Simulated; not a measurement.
# NH₃ (triplet): inputs that go wrong

2 inputs are run for NH₃ (triplet) as typed; the log has to tell whether the result can be used and what must change.

Program: an electronic-structure code, Gaussian basis. Level of theory: the settings change from run to run. These are calculated values, not measurements.

26 further runs of the same task are left out: 7 for a known fault of the program, 9 that didn't finish, 10 set aside as unsound or not needed. Runs told in other sessions of the task aren't counted.

## 1. What is computed

The geometry is a PBE0/def2-TZVPD stationary point (not a proven minimum) of the parent state, kept for this charge and spin.

4 atoms, charge 0, spin multiplicity 3.

Atoms are counted from 1 here; the program's logs count them from 0.

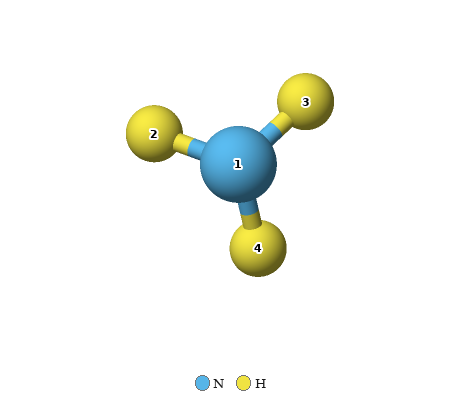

The structure; nitrogen blue, hydrogen yellow; atoms are numbered from 1 in the order of the file.

## 2. Try 1

in.yaml

```yaml
crystal:
  periodic: [false, false, false]
  atoms:
    - {symbol: N, position_ang: [0.001986, 0.002583, -0.071414]}
    - {symbol: H, position_ang: [0.931127, -0.002562, 0.357291]}
    - {symbol: H, position_ang: [-0.488328, 0.797474, 0.346746]}
    - {symbol: H, position_ang: [-0.470402, -0.830804, 0.288354]}
basis:
  gaussian: {orbitals: "6-31G*"}
magnetization: {spin_polarized: false, initial_magnetization: 2}
correlation: {method: caspt2, electrons: outside_noble_gas}
scf: {lower_state_search: full}
```

Launch:

```sh
$ dft run in.yaml --threads 1 --pin off --events-out ev --progress --plain --max-ram 2393MiB
```

What it wrote:

```text
Error: YAML parse error: error: line 11 column 23: unknown variant `caspt2`, expected one of mp2, rpa, ccsd, ccsd_t, bccd, bccd_t, ccsdt, ccsdt_q, ccsdt_q_b, ccsdtq, fci, sc_nevpt2, fic_nevpt4_sd, fic_mrcisd_q, fic_mrcisd_q_relaxed
  --> <input>:11:23
   |
 9 |   gaussian: {orbitals: "6-31G*"}
10 | magnetization: {spin_polarized: false, initial_magnetization: 2}
11 | correlation: {method: caspt2, electrons: outside_noble_gas}
   |                       ^ unknown variant `caspt2`, expected one of mp2, rpa, ccsd, ccsd_t, bccd, bccd_t, ccsdt, ccsdt_q, ccsdt_q_b, ccsdtq, fci, sc_nevpt2, fic_nevpt4_sd, fic_mrcisd_q, fic_mrcisd_q_relaxed
12 | scf: {lower_state_search: full}
   |
```

Wall time 0.03 s (1 thread of Intel Xeon at 2.80GHz, shared host).

**Diagnosis.** The run was refused. The method's name isn't one that the program knows. Fix: name one from the list in the message.

## 3. Try 2

in.yaml

```yaml
crystal:
  periodic: [false, false, false]
  atoms:
    - {symbol: N, position_ang: [0.001986, 0.002583, -0.071414]}
    - {symbol: H, position_ang: [0.931127, -0.002562, 0.357291]}
    - {symbol: H, position_ang: [-0.488328, 0.797474, 0.346746]}
    - {symbol: H, position_ang: [-0.470402, -0.830804, 0.288354]}
basis:
  gaussian: {orbitals: aug-cc-pVDZ}
magnetization: {spin_polarized: false, initial_magnetization: 2}
correlation: {method: fic_mrcisd_q, electrons: valence, active_space: {window: {electrons: 2, orbitals: 200}}}
accuracy: high
```

Launched as before.

What it wrote:

```text
Functional definition: HF
  name "HF"
  cite "Fock, Z. Phys. 61, 126 (1930) doi:10.1007/BF01340294"
  parent pbe
  exchange = exact_x
  correlation = 0
968 factors; integrals over basis functions are off by at most 2.9e-9 eV
mean field evaluation 1: about -1523.3207 eV, gradient 1.2e1 eV
mean field evaluation 2: about -1523.3203 eV, gradient 1.2e1 eV
mean field evaluation 4: about -1524.0189 eV, gradient 5.9e-1 eV
mean field evaluation 8: about -1524.0237 eV, gradient 6.7e-5 eV
mean field evaluation 16: about -1523.8848 eV, gradient 2.8e0 eV
mean field -1524.02369063 eV, -56.0068376103 hartree, gradient 5.2e-8 eV, S^2 2.000000; 2 other end points of the search recorded, 0 dependent functions left out
reference -1524.02369063 eV, -56.0068376103 hartree; 6, 4 occupied and 44, 46 virtual orbitals, 968 factors
Error: 2 electrons in 200 orbitals form no window around the highest filled level of the reference
```

It took 0.6 s on 1 thread of Intel Xeon at 2.80GHz, shared host.

Diagnosis: The run stopped with an error. The active window can't be built from these electrons and orbitals. Cure: choose counts that fit the spin, the electrons and the basis.

## 4. Summary

```tsv
try	level	ended	cause	time
1	'caspt2'/6-31G*	refused	the method's name isn't one that the program knows	0.03 s
2	MRCISD+Q(2,200)/aug-cc-pVDZ	stopped by an error	the active window can't be built from these electrons and orbitals	0.6 s
```

1 refused, 1 stopped by an error.
